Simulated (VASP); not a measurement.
# Counting the atoms in a cell of Li₂O

Li₂O in the cubic space group Fm3̄m, with a = 4.616 Å. Cell and atoms were relaxed with PBE in VASP.

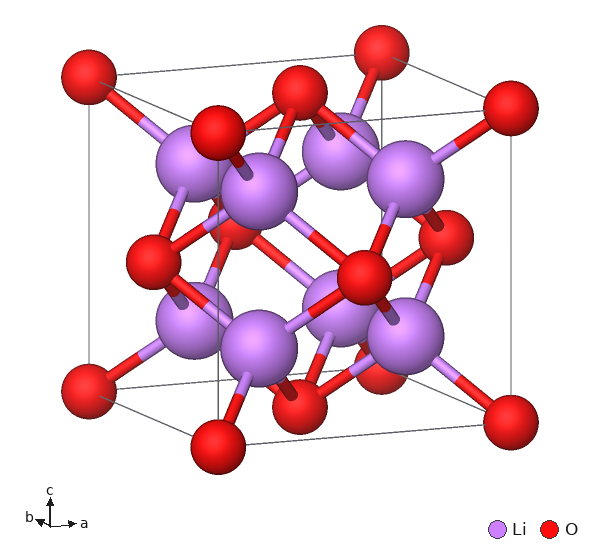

The picture shows more atoms than one cell owns: a corner is shared by eight cells, an edge by four and a face by two. That gives:

```
element        place  drawn  share of each  atoms
     Li       inside      8              1      8
      O  at a corner      8            1/8      1
      O    on a face      6            1/2      3
```

So the cell holds 8 Li and 4 O, which is four formula units of Li₂O.

Its volume is 98.35 Å³ and the atoms in it weigh 119.52 u, so the density is 119.52 × 1.6605 / 98.35 = 2.02 g/cm³.

Measured cost: 7.6 s on 4 MPI ranks of Intel Xeon Platinum 8259CL at 2.50GHz (Skylake/Cascade Lake), shared host (VASP, cell relaxation, PBE, Li2O, 3 atoms, k-mesh 8×8×8, cutoff 650 eV).
